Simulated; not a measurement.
# SnO2 (P4_2/mnm): O_i (4-fold void), q = 0, part 2 of 2

One charge state (0) of a self-interstitial in SnO2 (P4_2/mnm), run in a cell of 72 host atoms with 1 O put in.

Plane-wave PAW DFT, PBEsol; relaxation and single points of a defect supercell.

So far: Starting point; Relaxing the atoms, PBEsol.

## 2. Relaxing the atoms, PBEsol (continued)

Level of this step: plane-wave PAW DFT, PBEsol; relaxation of all atoms of a defect supercell; PAW set soft_1.

Step by step:

```tsv
step	energy less that of the first step (eV)	largest force component (eV/Å)
1	0.0000	3.9958
2	-3.2801	2.6168
3	-4.2279	0.3632
4	-4.3310	0.5962
5	-4.3527	0.4131
6	-4.3809	0.1205
7	-4.3536	0.4218
8	-4.3865	0.0516
9	-4.3871	0.0210
10	-4.3866	0.0514
11	-4.3873	0.0098
```

Relaxation steps 7, 10 were tried and not accepted.

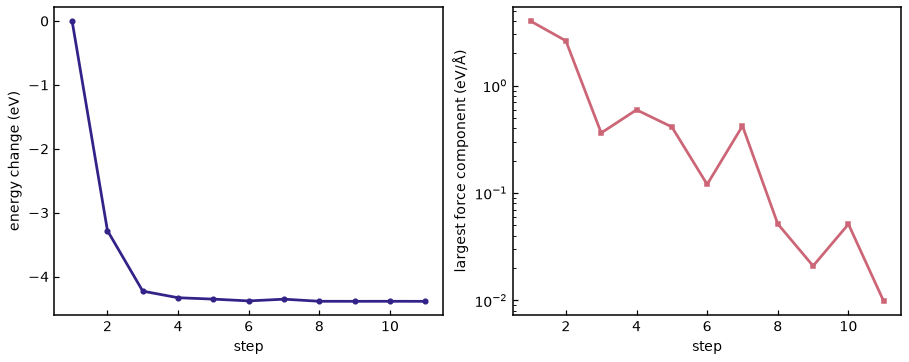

Energy and largest force along the relaxation.

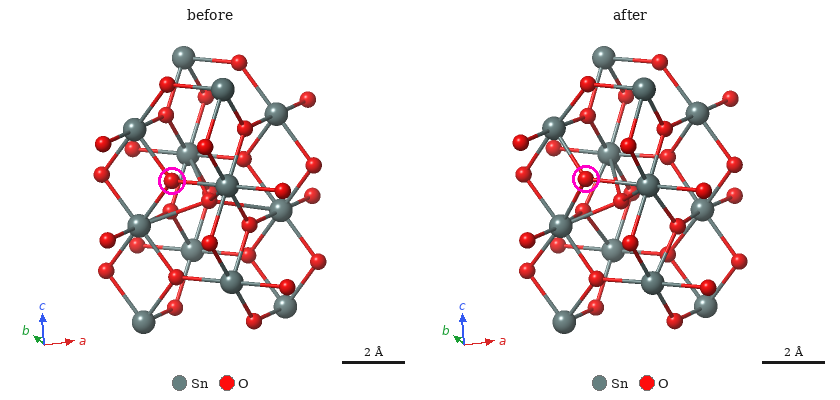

Before and after: the atoms that start within 5 Å of the centre. O35, which moves most, is ringed if it is among them.

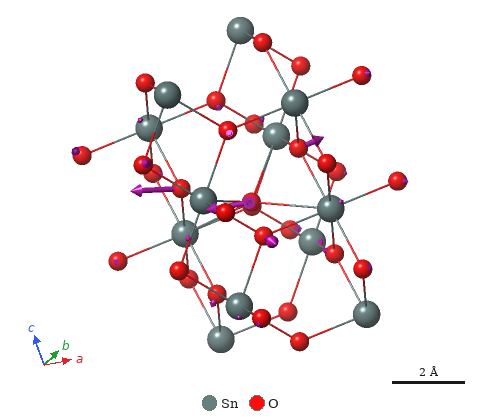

Displacements in the relaxation from the typed sites near the centre, exaggerated, the mean shift taken out; the longest in the cell stands for 0.49 Å.

The atoms that moved most (Å, from the sites as typed, ahead of the random displacement, the mean shift of all atoms taken out):

```tsv
atom	dx	dy	dz	length
O35	-0.310	-0.343	0.165	0.491
O73	-0.347	-0.212	0.063	0.411
O15	-0.192	0.274	-0.034	0.337
O36	0.201	-0.182	-0.035	0.273
O16	0.159	0.151	0.007	0.219
O60	-0.081	0.051	0.033	0.101
O21	0.070	-0.063	0.030	0.099
O11	0.028	0.064	-0.023	0.074
```

The largest force component ends at 0.0098 eV/Å, within the tolerance of 0.02 eV/Å. The energy fell by 4.39 eV, counted from the randomly displaced start.

Neighbours of O73 at the end:

```tsv
atom	distance (Å)
O35	2.099
Sn14	2.120
O36	2.162
O15	2.201
Sn31	2.429
O16	2.541
O29	2.674
Sn13	2.805
Sn50	2.847
```

## 3. Single point on the relaxed structure

The relaxed structure is kept and the sampling changed to a 2×2×2 shifted mesh. This run also reports how far each state near the gap is spread, and the spin density at the nuclei.

The sampling is now a 2×2×2 shifted mesh.

File q0_M2.point/input.yaml:

```yaml
crystal:
  checkpoint: "../q0_M2.relax.run"
  host: checkpoint
basis:
  ecutwfc: 420
  xc_grid: 2
hamiltonian:
  xc: pbesol
  pseudopotentials: { kind: paw, paw: { folder: soft_1 }, xc_functional: pbe }
kpoints:
  mp_grid: { grid: [2, 2, 2], shift: [0.5, 0.5, 0.5] }
magnetization:
  spin_polarized: true
  initial_magnetization: 2
  spin_locking: { lock_magnetization: hard }
scf:
  occupations: { method: fermi_dirac, width: 0.01 }
  max_iter: 60
output:
  forces: true
  eigenvalues: true
  charged_corrections:
    epsilon: [4.6, 4.6, 4.91]
    static_epsilon: [13.48, 13.48, 10.41]
    defect_position: [0.25, 0.0, 0.727055]
  eigenstates: { localisation: true }
  populations: true
  efg: {}
  band_densities: [{ bands: [v1, v1] }, { bands: [c1, c1] }]
  write_density: true
  write_potential: true
  volumetric_format: npy
checkpoint:
  read: "../q0_M2.relax.run"
  write: "../q0_M2.point.run"
  compress: false
  write_wavefunctions: false
  write_every: 100000
```

Run with:

```console
$ dft run input.yaml --threads 4 --pin off --max-ram 15073MiB --backend cpu --events-out ev --progress --plain --runs-dir out
```

Numbers of over 12 decimals in the logs are rounded to 6 here.

What it wrote:

```text
[...]
crystal.checkpoint: the structure is that of <dir>, a `relax` run, at its step 11: its result, under pbesol at a charge of 0 e; 73 atoms read, 0 with a starting moment; crystal.structure_sha256 for this input is
Sn: output.efg is read without spin–orbit coupling, which moves field gradients at and beside such atoms by some per cent and up to a factor of two; PAW files take it under magnetization.noncollinear and magnetization.spin_orbit
[...]
Crystal: 73 atoms, lattice volume = 876.309 Å³
Basis set: ecut = 420 eV, 17113 PW (Γ), exchange–correlation on 128×128×144 points (8 copies of the dense FFT grid, shifted against one another)
Bands: 389, of which v1, the nominal top of the filled ones, is band 315 counted from 1 (314 counted from 0)
Symmetry: 1 space group operations
[...]
k-points: 4 of 8 (time reversal used)
[...]
Stability of the state it starts from, as read at its close in the collinear treatment: not read negative (Ritz values of 1 − χ₀K, real part plus size of imaginary part, from 0.87 to 0.92, by its mixing steps under no symmetry); [...]
Starting moments: Σ|m| = 2 μB on 73 of 73 sites; this step starts from the density that it was given
[...]
iter 1 solved again at ethr=1.18e-7 eV; its pass at ethr=3.10e-3 eV (dr2=7.41e-4 eV) is discarded
[...]
SCF iter   7: F=-170273.308126 eV  HF=-170273.308126 eV  |F-HF|=8.73e-10  |Δ(HF+E_count)|=   1.41e-8  Δρ=6.01e-7 (↑6.01e-7 ↓5.11e-7)  dr2=6.64e-9  dr2_m=8.62e-10  M=2.000 μB ∫|m|=2.204 μB  ethr=1.59e-11  ⟨swp⟩=11.2  Hψ=18707  notcnv=0
SCF 1 converged in 7 iterations: F = -170273.308126 eV  dr2 = 6.64e-9
[...]
SCF converged after 7 iterations
[...]
Magnetization: 2.0000 μB (316.0000 up, 314.0000 down)
Absolute magnetization: 2.2082 μB (∫|ρ↑−ρ↓|, with the PAW one-centre terms)
[...]
Per-site moments (μB) at R_I (Å): [(-5.8391970976540514e-5, 0.850058), (-0.000663335, 0.844509), (-0.000423226, 0.855773), [... 70 left out ...]
Free energy (F): -170273.308126 eV
[...]
Internal energy: -170273.308126 eV  (E = F + TS)
E sigma→0 (E₀):  -170273.308126 eV
Fermi energy:    9.840178 (↑ 10.258545, ↓ 9.834491) eV
[...]
--- Forces (eV/Å), atoms counted from 1 ---
  atom   1  Sn     0.00264085    -0.00157275    -0.00282066
  atom   2  Sn     0.00011457     0.00195537     0.00860372
  [... 7 atoms left out ...]
  atom  10  O     -0.00049258    -0.00081452     0.00033997
  [... 2 atoms left out ...]
  atom  13  Sn    -0.00252285    -0.00140901    -0.00458641
  atom  14  Sn    -0.00600432     0.00048282    -0.00681791
  atom  15  O      0.01260647    -0.00086199     0.00410413
  atom  16  O     -0.00046183     0.00301701    -0.00308123
  [... 14 atoms left out ...]
  atom  31  Sn     0.00209832     0.00361288    -0.00450336
  [... 3 atoms left out ...]
  atom  35  O     -0.00868788     0.00226727     0.00548018
  atom  36  O     -0.00700365     0.01329728     0.00374160
  [... 13 atoms left out ...]
  atom  50  Sn    -0.00508255    -0.00243951     0.00484269
  [... 22 atoms left out ...]
  atom  73  O      0.01718759    -0.01136660    -0.00315126
  max |Σ_I F_I| component: 8.80e-6 eV/Å
--- PAW observables at the nuclei: V_zz in 10²¹ V/m², potentials from the cell's mean, atoms counted from 1 ---
  [... 18 lines on atoms farther from the defect left out ...]
  atom  10  O  V_zz =   -10.748013   η = 0.1239   by run symmetry: allowed
            electrostatic potential = -626.314463 V   contact ρ = 2147.524478 e/Å³   contact ρ_s (e/Å³): all electrons -0.025525, valence -0.023294
  [... 4 lines on atoms farther from the defect left out ...]
  atom  13  Sn V_zz =    +6.766138   η = 0.7534   by run symmetry: allowed
[...]
atom  14  Sn V_zz =    +5.591099   η = 0.1691   by run symmetry: allowed
[...]
atom  15  O  V_zz =    -5.431099   η = 0.3004   by run symmetry: allowed
[...]
atom  16  O  V_zz =   -11.232432   η = 0.1260   by run symmetry: allowed
[...]
atom  31  Sn V_zz =    +7.028825   η = 0.7987   by run symmetry: allowed
[...]
atom  35  O  V_zz =    -4.638747   η = 0.8691   by run symmetry: allowed
[...]
atom  36  O  V_zz =    -4.341418   η = 0.1812   by run symmetry: allowed
[...]
atom  50  Sn V_zz =    -6.407997   η = 0.7751   by run symmetry: allowed
[...]
atom  73  O  V_zz =   -14.176522   η = 0.1415   by run symmetry: allowed
[...]
--- Band table (eV; the first three rows and the last of 8) ---
[...]
[... further k-points left out ...]
--- Löwdin populations: 73 sites ---
  site symbol       q [e]    m [muB]
     0     Sn     12.2851    -0.0003
     1     Sn     12.2859    -0.0071
  [... 7 atoms left out ...]
     9      O      6.7907     0.0010
  [... 2 atoms left out ...]
    12     Sn     12.2922    -0.0086
    13     Sn     12.2916    -0.0237
    14      O      6.6961     0.2389
    15      O      6.7748     0.0071
  [... 14 atoms left out ...]
    30     Sn     12.2904    -0.0211
  [... 3 atoms left out ...]
    34      O      6.6448     0.3996
    35      O      6.6647     0.3052
  [... 13 atoms left out ...]
    49     Sn     12.2906    -0.0069
  [... 22 atoms left out ...]
    72      O      6.4146     1.0827
  spilling = 0.004851 (of n_electrons = 630.000000)
--- Band densities, each state counted as filled ---
  window                                       electrons  max residual (eV)  cut levels
  bands: [v1, v1]                    1.000000 + 1.000000             2.0e-4           0
  bands: [c1, c1]                    1.000000 + 1.000000             9.8e-5           0
```

It took 3.8 min on 4 threads of Arm Neoverse V2, shared host; peak memory 6.3 GiB; 14 min of CPU time.

Under PBEsol at a 2×2×2 shifted mesh the largest force component on this structure is 0.02 eV/Å.

States next to the filling edge at the first k-point, on the run's own zero (eigenstates.tsv). The participation number counts the atoms that a state is spread over, of 73; bands count from 0.

```tsv
spin	band	energy (eV)	occupation	participation	largest share on	share
down	308	8.658	1.00	35.2	O46	0.06
down	309	8.687	1.00	33.8	O64	0.05
down	310	8.737	1.00	29.1	O21	0.07
down	311	8.774	1.00	29.3	O60	0.08
down	312	9.000	1.00	43.4	O73	0.06
down	313	9.223	1.00	6.1	O73	0.33
down	314	10.464	0.00	3.4	O73	0.45
down	315	10.744	0.00	2.9	O73	0.48
down	316	11.327	0.00	71.4	Sn13	0.02
down	317	12.775	0.00	50.4	Sn50	0.04
down	318	12.848	0.00	51.1	Sn62	0.04
up	310	8.695	1.00	34.6	O5	0.06
up	311	8.726	1.00	31.7	O57	0.08
up	312	8.812	1.00	13.1	O16	0.21
up	313	9.027	1.00	35.6	O73	0.08
up	314	9.116	1.00	6.0	O73	0.27
up	315	9.212	1.00	5.1	O73	0.30
up	316	11.296	0.00	71.0	Sn13	0.02
up	317	12.747	0.00	50.2	Sn50	0.04
up	318	12.813	0.00	50.7	Sn14	0.04
up	319	12.968	0.00	70.1	Sn7	0.02
up	320	13.431	0.00	59.5	Sn13	0.03
```

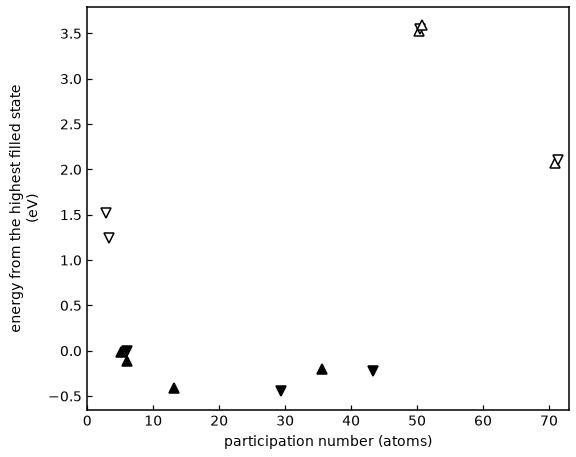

States next to the filling edge at the first k-point: energy against spread. Filled marks are occupied, open marks empty; triangles up and down are the spins.

Under PBEsol at the first k-point of a 2×2×2 shifted mesh, the highest filled state is spin down, spread over 6 of 73 atoms, and the lowest empty one, 1.24 eV above it, is spin down, spread over 3 of 73 atoms.

Löwdin populations of the atoms near the centre, and their excess over far atoms of the same element, which can also hold differences between inequivalent host sites (the log counts sites from 0):

```tsv
atom	distance from the centre (Å)	electrons	excess
O73	0.41	6.415	-0.380
O36	2.08	6.665	-0.130
O15	2.15	6.696	-0.098
O16	2.20	6.775	-0.020
Sn14	2.43	12.292	0.009
O35	2.48	6.645	-0.150
Sn50	2.49	12.291	0.008
Sn13	2.61	12.292	0.009
```

The largest moments in the atoms' spheres: O73 0.98, O35 0.36, O36 0.28, O15 0.22, O60 0.02, O11 0.01 μB.

Contact couplings A = (2/3) μ0 ge μB gN μN ρs / (2S h), for each element's most abundant magnetic isotope:

```tsv
atom	isotope	distance from the centre (Å)	contact spin density (e/Å³)	A (MHz)
Sn14	119Sn	2.43	-1.67	207.1
Sn31	119Sn	2.62	-1.23	153.4
Sn2	119Sn	3.60	-0.462	57.3
Sn25	119Sn	3.27	-0.278	34.5
Sn13	119Sn	2.61	-0.245	30.4
Sn50	119Sn	2.49	-0.236	29.3
Sn7	119Sn	3.28	-0.193	23.9
O35	17O	2.48	0.311	-13.9
O36	17O	2.08	0.283	-12.7
Sn49	119Sn	5.41	-0.0836	10.4
```

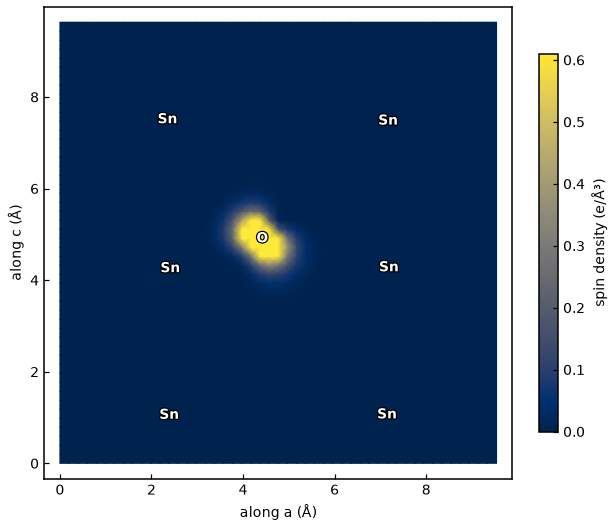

Spin density in the ac plane at fractional y = 0.000, through the centre, with atoms of Sn and O within 0.45 Å of it.

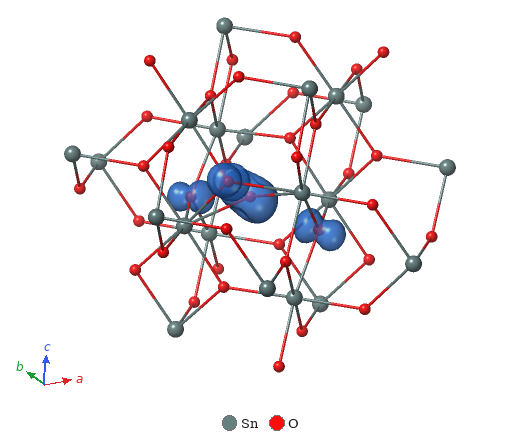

Surface of spin density = 0.1 e/Å³, which holds about 70 % of the integral of its size. Atoms within 5.5 Å of the centre are drawn.

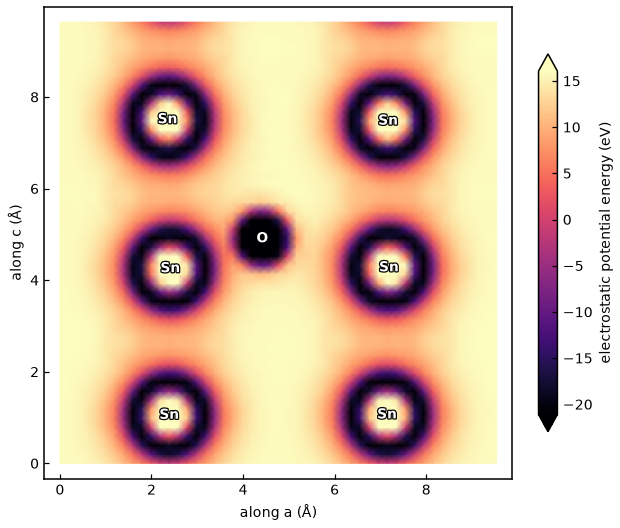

Electrostatic potential energy in the ac plane at fractional y = 0.000, through the centre, with atoms of Sn and O within 0.45 Å of it. With pseudopotentials it is smooth inside the atoms' cores, unlike the true potential.

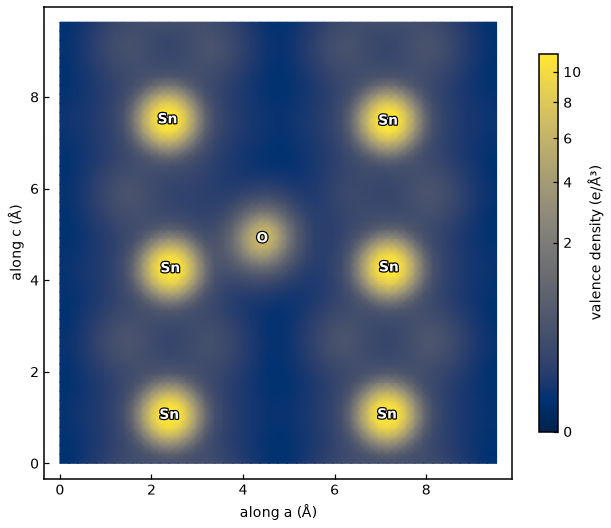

Valence density in the ac plane at fractional y = 0.000, through the centre, with atoms of Sn and O within 0.45 Å of it. It is the smooth field of the valence electrons, not physical close to the nuclei. The colour scale is stretched toward low values.

## 4. What came out

* charge: 0
* total moment: 2.00 μB, locked in the input
* energy over the lowest state of this charge, uncorrected: 1.53 eV
* energy gained in the first finished relaxation of this state as set up: 4.39 eV, from the start as set up
* largest displacement from the places given at the start: 0.49 Å
* neighbours of O73: O 2.10, Sn 2.12, O 2.16, O 2.20, Sn 2.43, O 2.54 Å
* highest filled state at the first k-point: spin down, spread over 6 of 73 atoms
* lowest empty state at the first k-point: 1.24 eV above it, spin down, spread over 3 of 73 atoms
* largest moment in an atom's sphere: 0.98 μB on O73
* largest contact hyperfine coupling: 207 MHz (119Sn, Sn14)

**Reading.** At charge 0 the cell relaxes by 4.39 eV from its start (a figure that depends in part on that start) in its first finished relaxation; after the last one (PBEsol) atoms stand up to 0.49 Å from the places given at the start; at the first k-point the highest filled state is spread over 6 of 73 atoms and the lowest empty one lies 1.24 eV above it. Another run of this charge, with another spin or start, lies 1.53 eV lower under PBEsol at a 2×2×2 shifted mesh, so this is not the ground state. The energy fell by 4.387 eV from the randomly displaced start; against the sites as typed, O35 ends farthest off, by 0.49 Å, once the mean shift is taken out. Limits: PBEsol makes the gap too small and tends to spread out bound carriers; spin–orbit coupling, which can matter with heavy atoms, is left out.

[Logs are printed without paths, hosts, clocks, repeated set-up lines and the standing remarks that a program may print on its own settings, such as how far it seeks lower states.]

[Hosts, paths, dates, database ids (printed as entryN), source tags and the programs' standing remarks are cut or masked in the printed files.]

[A defect's name tells the site on which it was built; relaxed atoms can leave that site.]

[For some hosts the program warned that the k-mesh of the response run may be too coarse for force constants and the static dielectric constant; such warnings are not shown here.]
